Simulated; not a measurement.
**HfV2 (Fd-3m): the equilibrium volume**

At what volume is HfV2 (Fd-3m) free of pressure?

Method: DFT PBE, scalar-relativistic, plane waves, PAW.

4 further runs of the same task are left out: 3 that didn't finish, 1 set aside as unsound or not needed. Runs told in other sessions of the task aren't counted.

### Step 1. Starting point

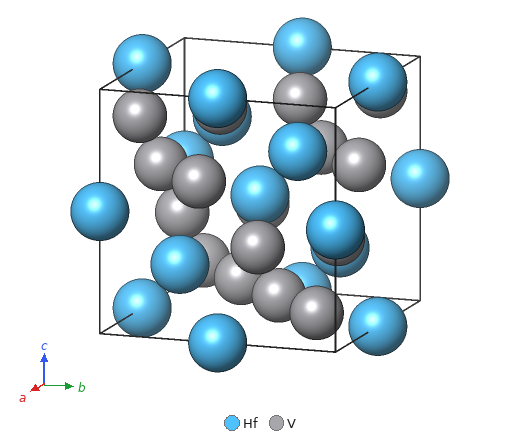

The starting structure, seen slightly off an axis (hafnium blue, vanadium grey). The cell drawn here is the conventional one.

Coordinates:

```
Hf V
1.0
     0.00000    3.71129    3.71129
     3.71129    0.00000    3.71129
     3.71129    3.71129    0.00000
Hf V
2 4
Direct
  0.50000 0.50000 0.50000
  0.75000 0.75000 0.75000
  0.12500 0.12500 0.12500
  0.62500 0.12500 0.12500
  0.12500 0.12500 0.62500
  0.12500 0.62500 0.12500
```

Starting moments: V 1.00 μB.

### Step 2. At the starting volume

File input.yaml:

```yaml
crystal:
  lattice:
    - [0.0, 3.7112891268, 3.7112891268]
    - [3.7112891268, 0.0, 3.7112891268]
    - [3.7112891268, 3.7112891268, 0.0]
  atoms:
    - { symbol: Hf, position: [0.5, 0.5, 0.5] }
    - { symbol: Hf, position: [0.75, 0.75, 0.75] }
    - { symbol: V, position: [0.125, 0.125, 0.125], spin: 1.0 }
    - { symbol: V, position: [0.625, 0.125, 0.125], spin: 1.0 }
    - { symbol: V, position: [0.125, 0.125, 0.625], spin: 1.0 }
    - { symbol: V, position: [0.125, 0.625, 0.125], spin: 1.0 }
basis:
  ecutwfc: 420
  ecutrho_ratio: 4
kpoints:
  mp_grid: { grid: [8, 8, 8] }
hamiltonian:
  xc: pbe
scf:
  occupations: { method: gaussian, width: 0.05 }
output:
  forces: true
  stress: true
  eigenvalues: true
  populations: true
magnetization:
  spin_polarized: true
```

Command:

```bash
$ dft run input.yaml --threads 4 --pin off --max-ram 7168MiB --backend cpu --events-out ev --progress --plain --runs-dir out
```

Output, cut to the lines that bear on the results:

```text
Warning: RAYON_NUM_THREADS=4 ignored (pool sized by the plan → 4); use --threads N
[...]
Pseudopotentials: kind: paw
Pseudopotential: Hf, paw, valence charge 26, recommended cutoff 420 eV (normal), Hf.paw
Pseudopotential: V, paw, valence charge 13, recommended cutoff 420 eV (normal), V.paw
Functional definition: PBE
[...]
Crystal: 6 atoms, lattice volume = 102.236 Å³
Basis set: ecut = 420 eV, 1989 PW (Γ), exchange–correlation on 72×72×72 points (8 copies of the dense FFT grid, shifted against one another)
Bands: 65, of which v1, the nominal top of the filled ones, is band 52 counted from 1 (51 counted from 0)
Symmetry: 48 space group operations
Space group: Fd-3m (ITA 227), of the structure as read, at distance tolerance 4.7e-5 Å
Magnetic group: BNS 227.128 (UNI 1630), of the structure as read, at distance tolerance 4.7e-5 Å
k-points: 29 of 512
[...]
Starting moments: Σ|m| = 4 μB on 4 of 6 sites
[...]
SCF iter   1: F=—  HF=-43093.501423 eV  |F-HF|=—  |Δ(HF+E_count)|=         —  Δρ=4.84e-2 (↑4.84e-2 ↓2.33e-2)  dr2=4.85e0  dr2_m=4.71e-1  M=3.182 μB ∫|m|=3.182 μB  β_m=0.30  ethr=3.10e-3  ⟨swp⟩=3.8  Hψ=10757  notcnv=0
[...]
spin=Collinear: Kerker preconditioning applied to the charge; magnetization (m = ρ↑ − ρ↓) channel mixes plain (no charge-response kernel on spin).
[...]
SCF converged after 20 iterations
Magnetization: 1.4490 μB (52.7245 up, 51.2755 down)
Absolute magnetization: 1.4493 μB (∫|ρ↑−ρ↓|, with the PAW one-centre terms)
Spin contamination: 0.0029 ħ² per cell (⟨S²⟩ above its minimum at these occupations)
Per-site moments (μB) at R_I (Å): [(0.07212033284974631, 1.2693608319687617), (0.07212033284974614, 1.2693608319687615), (0.20768865998376723, 1.0825145547579744), (0.20768865998376695, 1.0825145547579744), (0.20768865998376718, 1.0825145547579744), (0.20768865998376704, 1.0825145547579744)]
Free energy (F): -43092.083354 eV
[...]
E sigma→0 (E₀):  -43092.074171 eV
Entropy (-TS):   -0.018366 eV (-3.061 meV/atom)
Fermi energy:    16.963019 eV
[...]
--- Forces (eV/Å), atoms counted from 1 ---
  atom   1  Hf     0.00000000     0.00000000     0.00000000
  atom   2  Hf     0.00000000     0.00000000     0.00000000
  atom   3  V      0.00000000     0.00000000     0.00000000
  atom   4  V      0.00000000     0.00000000     0.00000000
  atom   5  V      0.00000000    -0.00000000     0.00000000
  atom   6  V      0.00000000     0.00000000    -0.00000000
[...]
--- Stress (GPa, compression-positive) ---
       -5.507196      -0.000000      -0.000000
        0.000000      -5.507196      -0.000000
        0.000000      -0.000000      -5.507196
  P = ⅓ Tr σ = -5.5072 GPa (-55.072 kbar)
--- Band table (eV; the first three rows and the last of 58) ---
[...]
--- Löwdin populations: 6 sites ---
  site symbol       q [e]    m [muB]
     0     Hf     26.0400     0.1191
     1     Hf     26.0400     0.1191
     2      V     12.8127     0.2738
     3      V     12.8127     0.2738
     4      V     12.8127     0.2738
     5      V     12.8127     0.2738
  spilling = 0.006432 (of n_electrons = 104.000000)
```

Run time: 16 s. Hardware: 4 threads of Arm Neoverse V2, shared host; peak memory 0.69 GiB.

Result: volume 17.039 Å³/atom, pressure -5.51 GPa, metallic, spin moments in the atoms' spheres Hf 0.07; V 0.21 μB.

### Step 3. Next volume: 16.414 Å³/atom

File input.yaml:

```yaml
crystal:
  lattice:
    - [0.0, 3.6653021012, 3.6653021012]
    - [3.6653021012, 0.0, 3.6653021012]
    - [3.6653021012, 3.6653021012, 0.0]
  atoms:
    - { symbol: Hf, position: [0.5, 0.5, 0.5] }
    - { symbol: Hf, position: [0.75, 0.75, 0.75] }
    - { symbol: V, position: [0.125, 0.125, 0.125], spin: 0.23 }
    - { symbol: V, position: [0.625, 0.125, 0.125], spin: 0.23 }
    - { symbol: V, position: [0.125, 0.125, 0.625], spin: 0.23 }
    - { symbol: V, position: [0.125, 0.625, 0.125], spin: 0.23 }
basis:
  ecutwfc: 420
  ecutrho_ratio: 4
kpoints:
  mp_grid: { grid: [8, 8, 8] }
hamiltonian:
  xc: pbe
scf:
  occupations: { method: gaussian, width: 0.05 }
output:
  forces: true
  stress: true
  eigenvalues: true
  populations: true
magnetization:
  spin_polarized: true
```

Command:

```bash
$ dft run input.yaml --threads 4 --pin off --max-ram 7168MiB --backend cpu --events-out ev --progress --plain --runs-dir out
```

Output, cut to the lines that bear on the results:

```text
Warning: RAYON_NUM_THREADS=4 ignored (pool sized by the plan → 4); use --threads N
[...]
[... 4 set-up lines as earlier in the session ...]
[...]
Crystal: 6 atoms, lattice volume = 98.483 Å³
Basis set: ecut = 420 eV, 1917 PW (Γ), exchange–correlation on 72×72×72 points (8 copies of the dense FFT grid, shifted against one another)
Bands: 63, of which v1, the nominal top of the filled ones, is band 52 counted from 1 (51 counted from 0)
[... 1 set-up line as earlier in the session ...]
Space group: Fd-3m (ITA 227), of the structure as read, at distance tolerance 4.6e-5 Å
Magnetic group: BNS 227.128 (UNI 1630), of the structure as read, at distance tolerance 4.6e-5 Å
k-points: 29 of 512
[...]
Starting moments: Σ|m| = 0.92 μB on 4 of 6 sites
[...]
Entropy (-TS):   -0.015728 eV (-2.621 meV/atom)
Fermi energy:    17.698059 eV
[...]
--- Forces (eV/Å), atoms counted from 1 ---
  atom   1  Hf     0.00000000     0.00000000     0.00000000
  atom   2  Hf    -0.00000000     0.00000000     0.00000000
  atom   3  V      0.00000000    -0.00000000     0.00000000
  atom   4  V      0.00000000    -0.00000000    -0.00000000
  atom   5  V      0.00000000    -0.00000000     0.00000000
  atom   6  V      0.00000000    -0.00000000    -0.00000000
[...]
--- Stress (GPa, compression-positive) ---
       -0.680138      -0.000000       0.000000
       -0.000000      -0.680138       0.000000
       -0.000000       0.000000      -0.680138
  P = ⅓ Tr σ = -0.6801 GPa (-6.801 kbar)
--- Band table (eV; the first three rows and the last of 58) ---
[...]
--- Löwdin populations: 6 sites ---
  site symbol       q [e]    m [muB]
     0     Hf     26.0695     0.0750
     1     Hf     26.0695     0.0750
     2      V     12.8105     0.2057
     3      V     12.8105     0.2057
     4      V     12.8105     0.2057
     5      V     12.8105     0.2057
  spilling = 0.005951 (of n_electrons = 104.000000)
```

It took 12 s on 4 threads of Arm Neoverse V2, shared host; peak memory 0.67 GiB.

This gives: volume 16.414 Å³/atom, pressure -0.68 GPa, a metal on this mesh, spin moments in the atoms' spheres V 0.15 μB.

### Step 4. Stepping to 16.335 Å³/atom

File input.yaml:

```yaml
crystal:
  lattice:
    - [0.0, 3.659444008, 3.659444008]
    - [3.659444008, 0.0, 3.659444008]
    - [3.659444008, 3.659444008, 0.0]
  atoms:
    - { symbol: Hf, position: [0.5, 0.5, 0.5] }
    - { symbol: Hf, position: [0.75, 0.75, 0.75] }
    - { symbol: V, position: [0.125, 0.125, 0.125], spin: 0.17 }
    - { symbol: V, position: [0.625, 0.125, 0.125], spin: 0.17 }
    - { symbol: V, position: [0.125, 0.125, 0.625], spin: 0.17 }
    - { symbol: V, position: [0.125, 0.625, 0.125], spin: 0.17 }
basis:
  ecutwfc: 420
  ecutrho_ratio: 4
kpoints:
  mp_grid: { grid: [8, 8, 8] }
hamiltonian:
  xc: pbe
scf:
  occupations: { method: gaussian, width: 0.05 }
output:
  forces: true
  stress: true
  eigenvalues: true
  populations: true
magnetization:
  spin_polarized: true
```

Command:

```bash
$ dft run input.yaml --threads 4 --pin off --max-ram 7168MiB --backend cpu --events-out ev --progress --plain --runs-dir out
```

Output, cut to the lines that bear on the results:

```text
Warning: RAYON_NUM_THREADS=4 ignored (pool sized by the plan → 4); use --threads N
[...]
[... 4 set-up lines as earlier in the session ...]
[...]
Crystal: 6 atoms, lattice volume = 98.011 Å³
Basis set: ecut = 420 eV, 1917 PW (Γ), exchange–correlation on 72×72×72 points (8 copies of the dense FFT grid, shifted against one another)
Bands: 63, of which v1, the nominal top of the filled ones, is band 52 counted from 1 (51 counted from 0)
[... 2 set-up lines as earlier in the session ...]
Magnetic group: BNS 227.128 (UNI 1630), of the structure as read, at distance tolerance 4.6e-5 Å
k-points: 29 of 512
[...]
Starting moments: Σ|m| = 0.68 μB on 4 of 6 sites
[...]
Entropy (-TS):   -0.015894 eV (-2.649 meV/atom)
Fermi energy:    17.794591 eV
[...]
--- Forces (eV/Å), atoms counted from 1 ---
  atom   1  Hf    -0.00000000    -0.00000000     0.00000000
  atom   2  Hf     0.00000000     0.00000000     0.00000000
  atom   3  V      0.00000000    -0.00000000     0.00000000
  atom   4  V      0.00000000    -0.00000000     0.00000000
  atom   5  V      0.00000000    -0.00000000    -0.00000000
  atom   6  V      0.00000000     0.00000000    -0.00000000
[...]
--- Stress (GPa, compression-positive) ---
       -0.010279       0.000000       0.000000
       -0.000000      -0.010279      -0.000000
        0.000000      -0.000000      -0.010279
  P = ⅓ Tr σ = -0.0103 GPa (-0.103 kbar)
--- Band table (eV; the first three rows and the last of 58) ---
[...]
--- Löwdin populations: 6 sites ---
  site symbol       q [e]    m [muB]
     0     Hf     26.0741     0.0700
     1     Hf     26.0741     0.0700
     2      V     12.8098     0.1963
     3      V     12.8098     0.1963
     4      V     12.8098     0.1963
     5      V     12.8098     0.1963
  spilling = 0.005890 (of n_electrons = 104.000000)
```

Wall time 12 s (4 threads of Arm Neoverse V2, shared host); peak memory 0.66 GiB.

This gives: volume 16.335 Å³/atom, pressure -0.01 GPa, no gap, spin moments in the atoms' spheres V 0.15 μB.

### Step 5. The volume search in one table

| step | level | mesh | relaxed | volume (Å³/atom) | pressure (GPa) |
| --- | --- | --- | --- | --- | --- |
| 2 | PBE | 8×8×8 | nothing | 17.039 | -5.51 |
| 3 | PBE | 8×8×8 | nothing | 16.414 | -0.68 |
| 4 | PBE | 8×8×8 | nothing | 16.335 | -0.01 |

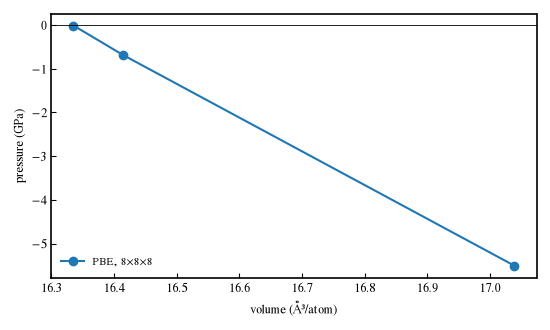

Pressure against volume, run by run.

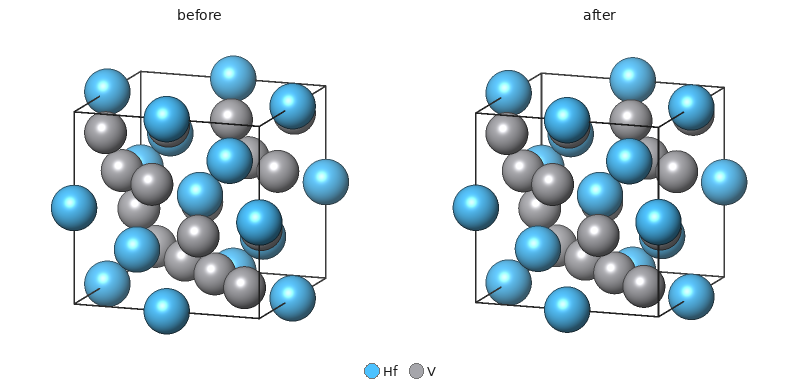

The structure before (left) and after (right), at one scale. Drawn in the start's conventional cell.

How the cell compares, before and after:

| cell as typed | before | after | change |
| --- | --- | --- | --- |
| a (Å) | 5.249 | 5.175 | -1.4 % |
| b (Å) | 5.249 | 5.175 | -1.4 % |
| c (Å) | 5.249 | 5.175 | -1.4 % |
| volume (Å³/atom) | 17.039 | 16.335 | -4.1 % |
| shortest distance (Å) | 2.624 | 2.588 | -1.4 % |
| space group | Fd-3m | Fd-3m | same |

### Step 6. Results

| quantity | value |
| --- | --- |
| volume | 16.335 Å³/atom |
| pressure | -0.01 GPa |
| conventional cell | a = 7.319 Å, b = 7.319 Å, c = 7.319 Å, α = 90.00°, β = 90.00°, γ = 90.00° |
| gap on the mesh | none (metal) |
| spin moments in spheres | V 0.15 μB |

**Reading.** From the first run shown, the volume went from 17.04 to 16.34 Å³/atom (-4.1 %) in 3 runs, where the pressure is zero within 0.01 GPa. Spin–orbit coupling is left out, though the cell holds Hf; in elements this heavy it can shift levels and gaps by tenths of an eV.
